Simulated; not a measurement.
**CH₂+ (doublet): one geometry, many settings**

What do other methods and options give for CH₂+ (doublet) at this geometry, and how long do they take?

The runs use an electronic-structure code, Gaussian basis; the settings change from run to run.

4 further runs of the same task are left out: 4 set aside as unsound or not needed. Runs told in other sessions of the task aren't counted.

## Step 1: The system

The geometry is a PBE0/def2-TZVP stationary point (not a proven minimum).

3 atoms, charge 1, spin multiplicity 2.

Atoms are counted from 1 here; the program's logs count them from 0.

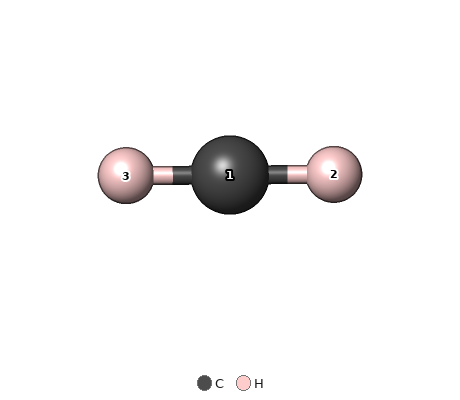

The geometry (carbon dark grey, hydrogen pink); atoms are numbered from 1 in the order of the file.

As a file:

```xyz
3
charge 1, multiplicity 2
C     0.00000    0.00000    0.00000
H     0.00000    0.00000   -1.09354
H     0.00000    0.00000    1.09354
```

## Step 2: BCCD on UHF/6-31G*

Contents of in.yaml:

```yaml
crystal:
  periodic: [false, false, false]
  atoms:
    - {symbol: C, position_ang: [0.000000, 0.000000, 0.000000]}
    - {symbol: H, position_ang: [0.000000, 0.000000, -1.093537]}
    - {symbol: H, position_ang: [0.000000, 0.000000, 1.093537]}
basis:
  gaussian: {orbitals: "6-31G*"}
total_charge: 1
magnetization: {spin_polarized: true, initial_magnetization: 1}
correlation: {method: bccd, electrons: outside_noble_gas}
accuracy: high
```

The run is started by

```console
$ dft run in.yaml --threads 1 --pin off --events-out ev --progress --plain --max-ram 2393MiB
```

The log of the run (excerpt; [...] marks lines left out):

```text
Functional definition: HF
  name "HF"
  cite "Fock, Z. Phys. 61, 126 (1930) doi:10.1007/BF01340294"
  parent pbe
[...]
347 factors; integrals over basis functions are off by at most 3.0e-9 eV
[...]
mean field -1049.26136047 eV, -38.5596437824 hartree, gradient 1.8e-8 eV, S^2 0.761844; 2 other end points of the search recorded, 0 dependent functions left out
1 core orbitals not correlated: weight in the atoms' cores, before any rotation towards them, 1.000 or more for the frozen orbitals, at most 0.000 for the correlated occupied ones
reference -1049.26136047 eV, -38.5596437824 hartree; 3, 2 occupied and 15, 16 virtual orbitals, 347 factors
second order -1.90584443 eV of doubles, -0.00000000 eV of singles
cycle   1  -2.28269119 eV  change   -3.8e-1 eV  update   3.8e-2
[...]
cycle  17  -2.43200540 eV  change  -2.8e-10 eV  update  2.7e-10
Total energy: -1051.69336587 eV, -38.6490183323 hartree
```

It took 0.76 s on 1 thread of Intel Xeon at 2.80GHz, shared host.

From the report: ⟨S²⟩ of the determinant 0.762 (pure doublet: 0.75); correlation -2.4320 eV; largest double amplitude 0.07.

## Step 3: CCSD(T) on UHF/STO-3G

in.yaml: that of step 2 with these lines changed.

```diff
@@ -7,6 +7,6 @@
 basis:
-  gaussian: {orbitals: "6-31G*"}
+  gaussian: {orbitals: STO-3G}
 total_charge: 1
 magnetization: {spin_polarized: true, initial_magnetization: 1}
-correlation: {method: bccd, electrons: outside_noble_gas}
+correlation: {method: ccsd_t, electrons: outside_noble_gas}
 accuracy: high
```

Launched as before.

The log of the run (excerpt; [...] marks lines left out):

```text
Functional definition: HF
  name "HF"
  cite "Fock, Z. Phys. 61, 126 (1930) doi:10.1007/BF01340294"
  parent pbe
[...]
92 factors; integrals over basis functions are off by at most 4.2e-9 eV
[...]
mean field -1036.99817290 eV, -38.1089799514 hartree, gradient 1.9e-8 eV, S^2 0.761732; 3 other end points of the search recorded, 0 dependent functions left out
1 core orbitals not correlated: weight in the atoms' cores, before any rotation towards them, 1.000 or more for the frozen orbitals, at most 0.000 for the correlated occupied ones
reference -1036.99817290 eV, -38.1089799514 hartree; 3, 2 occupied and 3, 4 virtual orbitals, 92 factors
second order -0.71956530 eV of doubles, -0.00000000 eV of singles
cycle   1  -0.95833478 eV  change   -2.4e-1 eV  update   3.8e-2
[...]
cycle  17  -1.11298336 eV  change   2.1e-10 eV  update  3.6e-11
perturbative correction -0.00466939 eV, -0.0001715969 hartree
Total energy: -1038.11582565 eV, -38.1500529323 hartree
```

Wall time 0.25 s (1 thread of Intel Xeon at 2.80GHz, shared host).

From the report: ⟨S²⟩ of the determinant 0.762 (pure doublet: 0.75); correlation -1.1177 eV; T1 0.006; largest double amplitude 0.08.

## Step 4: CCSDT/cc-pVDZ

Contents of in.yaml:

```yaml
crystal:
  periodic: [false, false, false]
  atoms:
    - {symbol: C, position_ang: [0.000000, 0.000000, 0.000000]}
    - {symbol: H, position_ang: [0.000000, 0.000000, -1.093537]}
    - {symbol: H, position_ang: [0.000000, 0.000000, 1.093537]}
basis:
  gaussian: {orbitals: cc-pVDZ, fitting: {mean_field: def2-universal-jkfit}}
total_charge: 1
magnetization: {spin_polarized: false, initial_magnetization: 1}
hamiltonian: {xc: {name: r2SCAN}}
correlation: {method: ccsdt, electrons: outside_noble_gas, diis_vectors: 2}
output: {forces: true}
```

The command is unchanged.

The log of the run (excerpt; [...] marks lines left out):

```text
Functional definition: r2SCAN
  name "r2SCAN"
  cite "Furness, Kaplan, Ning, Perdew & Sun, J. Phys. Chem. Lett. 11, 8208 (2020) doi:10.1021/acs.jpclett.0c02405"
  cite "Furness, Kaplan, Ning, Perdew & Sun, J. Phys. Chem. Lett. 11, 9248 (2020) doi:10.1021/acs.jpclett.0c03077"
  parent r2scan
[...]
111 factors; integrals over basis functions are off by at most 2.7e-1 eV
[...]
mean field -1054.06911879 eV, -38.7363256418 hartree, gradient 1.5e-6 eV, S^2 0.750000; 2 other end points of the search recorded, 0 dependent functions left out
1 core orbitals not correlated: weight in the atoms' cores, before any rotation towards them, 1.000 or more for the frozen orbitals, at most 0.000 for the correlated occupied ones
reference -1049.22580874 eV, -38.5583372804 hartree; 3, 2 occupied and 20, 21 virtual orbitals, 111 factors
second order -2.13114663 eV of doubles, -0.10589884 eV of singles
cycle   1  -2.66069380 eV  change   -4.2e-1 eV  update   4.1e-2
[...]
cycle  15  -2.85561186 eV  change   -3.2e-7 eV  update   2.0e-7
[...]
Total energy: -1052.08142060 eV, -38.6632790805 hartree
Atom 0 at     0.000000     0.000000     0.000000 Å, force     0.000000     0.000000     0.000000 eV/Å
Atom 1 at     0.000000     0.000000    -1.093537 Å, force     0.000000     0.000000    -0.477412 eV/Å
Atom 2 at     0.000000     0.000000     1.093537 Å, force     0.000000     0.000000     0.477412 eV/Å
Dipole moment:    -0.000000    -0.000000     0.000000 e Å
```

Run time: 5.5 s. Hardware: 1 thread of Intel Xeon at 2.80GHz, shared host.

From the report: correlation -2.8556 eV; T1 0.018; largest double amplitude 0.07. The orbitals are Kohn-Sham ones, so correlation energy and T1 don't compare with those on Hartree-Fock orbitals.

## Step 5: CCSD(T)/cc-pVTZ

Contents of in.yaml:

```yaml
crystal:
  periodic: [false, false, false]
  atoms:
    - {symbol: C, position_ang: [0.000000, 0.000000, 0.000000]}
    - {symbol: H, position_ang: [0.000000, 0.000000, -1.093537]}
    - {symbol: H, position_ang: [0.000000, 0.000000, 1.093537]}
basis:
  gaussian: {orbitals: cc-pVTZ}
total_charge: 1
magnetization: {spin_polarized: false, initial_magnetization: 1}
hamiltonian: {xc: {name: B3LYP}}
correlation: {method: ccsd_t, electrons: outside_noble_gas}
```

Launched as before.

The log of the run (excerpt; [...] marks lines left out):

```text
Functional definition: B3LYP
  name "B3LYP"
  cite "Stephens, Devlin, Chabalowski & Frisch, J. Phys. Chem. 98, 11623 (1994) doi:10.1021/j100096a001"
  cite "Becke, Phys. Rev. A 38, 3098 (1988) doi:10.1103/PhysRevA.38.3098"
  cite "Lee, Yang & Parr, Phys. Rev. B 37, 785 (1988) doi:10.1103/PhysRevB.37.785"
  cite "Vosko, Wilk & Nusair, Can. J. Phys. 58, 1200 (1980) doi:10.1139/p80-159"
[...]
326 factors; integrals over basis functions are off by at most 9.0e-4 eV
[...]
mean field -1055.26614673 eV, -38.7803156072 hartree, gradient 5.7e-6 eV, S^2 0.750000; 0 other end points of the search recorded, 0 dependent functions left out
[...]
1 core orbitals not correlated: weight in the atoms' cores, before any rotation towards them, 1.000 or more for the frozen orbitals, at most 0.000 for the correlated occupied ones
reference -1049.42417454 eV, -38.5656270891 hartree; 3, 2 occupied and 54, 55 virtual orbitals, 326 factors
second order -2.72853977 eV of doubles, -0.16118580 eV of singles
cycle   1  -3.26529942 eV  change   -3.8e-1 eV  update   3.7e-2
[...]
cycle   8  -3.40276975 eV  change    2.8e-6 eV  update   5.6e-6
perturbative correction -0.06436921 eV, -0.0023655248 hartree
Total energy: -1052.89131350 eV, -38.6930420959 hartree
```

It took 2.1 s on 1 thread of Intel Xeon at 2.80GHz, shared host.

From the report: correlation -3.4671 eV; T1 0.019; largest double amplitude 0.07. The orbitals are Kohn-Sham ones, so correlation energy and T1 don't compare with those on Hartree-Fock orbitals.

## Step 6: CCSDTQ on UHF/STO-3G

Contents of in.yaml:

```yaml
crystal:
  periodic: [false, false, false]
  atoms:
    - {symbol: C, position_ang: [0.000000, 0.000000, 0.000000]}
    - {symbol: H, position_ang: [0.000000, 0.000000, -1.093537]}
    - {symbol: H, position_ang: [0.000000, 0.000000, 1.093537]}
basis:
  gaussian: {orbitals: STO-3G}
total_charge: 1
magnetization: {spin_polarized: true, initial_magnetization: 1}
correlation: {method: ccsdtq, electrons: valence, diis_vectors: 12}
accuracy: high
```

The command is unchanged.

The log of the run (excerpt; [...] marks lines left out):

```text
Functional definition: HF
  name "HF"
  cite "Fock, Z. Phys. 61, 126 (1930) doi:10.1007/BF01340294"
  parent pbe
[...]
92 factors; integrals over basis functions are off by at most 4.2e-9 eV
[...]
mean field -1036.99817290 eV, -38.1089799514 hartree, gradient 1.9e-8 eV, S^2 0.761732; 3 other end points of the search recorded, 0 dependent functions left out
1 core orbitals not correlated: weight in the atoms' cores, before any rotation towards them, 1.000 or more for the frozen orbitals, at most 0.000 for the correlated occupied ones
reference -1036.99817290 eV, -38.1089799514 hartree; 3, 2 occupied and 3, 4 virtual orbitals, 92 factors
second order -0.71956530 eV of doubles, -0.00000000 eV of singles
cycle   1  -0.95833482 eV  change   -2.4e-1 eV  update   3.8e-2
[...]
cycle  18  -1.12141163 eV  change  -4.2e-10 eV  update  9.1e-11
Total energy: -1038.11958453 eV, -38.1501910688 hartree
```

It took 6.5 s on 1 thread of Intel Xeon at 2.80GHz, shared host.

From the report: ⟨S²⟩ of the determinant 0.762 (pure doublet: 0.75); correlation -1.1214 eV; T1 0.006; largest double amplitude 0.08.

## Step 7: CCSD(T) on UHF/def2-TZVP

in.yaml: that of step 6 with these lines changed.

```diff
@@ -7,6 +7,5 @@
 basis:
-  gaussian: {orbitals: STO-3G}
+  gaussian: {orbitals: def2-TZVP}
 total_charge: 1
 magnetization: {spin_polarized: true, initial_magnetization: 1}
-correlation: {method: ccsdtq, electrons: valence, diis_vectors: 12}
-accuracy: high
+correlation: {method: ccsd_t, electrons: outside_noble_gas}
```

Same command.

The log of the run (excerpt; [...] marks lines left out):

```text
Functional definition: HF
  name "HF"
  cite "Fock, Z. Phys. 61, 126 (1930) doi:10.1007/BF01340294"
  parent pbe
[...]
298 factors; integrals over basis functions are off by at most 1.1e-3 eV
[...]
mean field -1049.68383288 eV, -38.5751693572 hartree, gradient 2.6e-6 eV, S^2 0.763104; 2 other end points of the search recorded, 0 dependent functions left out
1 core orbitals not correlated: weight in the atoms' cores, before any rotation towards them, 1.000 or more for the frozen orbitals, at most 0.000 for the correlated occupied ones
reference -1049.68383288 eV, -38.5751693572 hartree; 3, 2 occupied and 39, 40 virtual orbitals, 298 factors
second order -2.49459234 eV of doubles, -0.00000000 eV of singles
cycle   1  -2.90428880 eV  change   -4.1e-1 eV  update   4.0e-2
[...]
cycle   8  -3.06699618 eV  change    6.0e-6 eV  update   5.9e-6
perturbative correction -0.05615089 eV, -0.0020635070 hartree
Total energy: -1052.80697994 eV, -38.6899428948 hartree
```

Wall time 1.1 s (1 thread of Intel Xeon at 2.80GHz, shared host).

From the report: ⟨S²⟩ of the determinant 0.763 (pure doublet: 0.75); correlation -3.1231 eV; T1 0.009; largest double amplitude 0.07.

## Step 8: All runs side by side

Where basis and cores are those of an earlier FCI/cc-pVTZ run (-1052.9249 eV), and the records show the same count of frozen orbitals and kind of state, the miss against it is given; a blank cell means that this couldn't be shown.

```
                              level         correlated  functions  energy (eV)  from FCI (meV)    time
                 BCCD on UHF/6-31G*  outside noble gas         19   -1051.6934                  0.76 s
              CCSD(T) on UHF/STO-3G  outside noble gas          7   -1038.1158                  0.25 s
 CCSDT/cc-pVDZ (on r2SCAN orbitals)  outside noble gas         24   -1052.0814                   5.5 s
CCSD(T)/cc-pVTZ (on B3LYP orbitals)  outside noble gas         58   -1052.8913            33.6   2.1 s
               CCSDTQ on UHF/STO-3G            valence          7   -1038.1196                   6.5 s
           CCSD(T) on UHF/def2-TZVP  outside noble gas         43   -1052.8070                   1.1 s
```

## Step 9: Results

| quantity | value |
| --- | --- |
| runs | 6 |
| quickest | CCSD(T) on UHF/STO-3G, 0.25 s |
| slowest | CCSDTQ on UHF/STO-3G, 6.5 s |

**Reading.** Total energies in different bases, with other cores or another treatment of relativity can't be set against each other. CCSDTQ on UHF/STO-3G took 26 times as long as CCSD(T) on UHF/STO-3G; the jobs differ in more than the method. Cores frozen from Kohn-Sham orbitals shift the total energy.
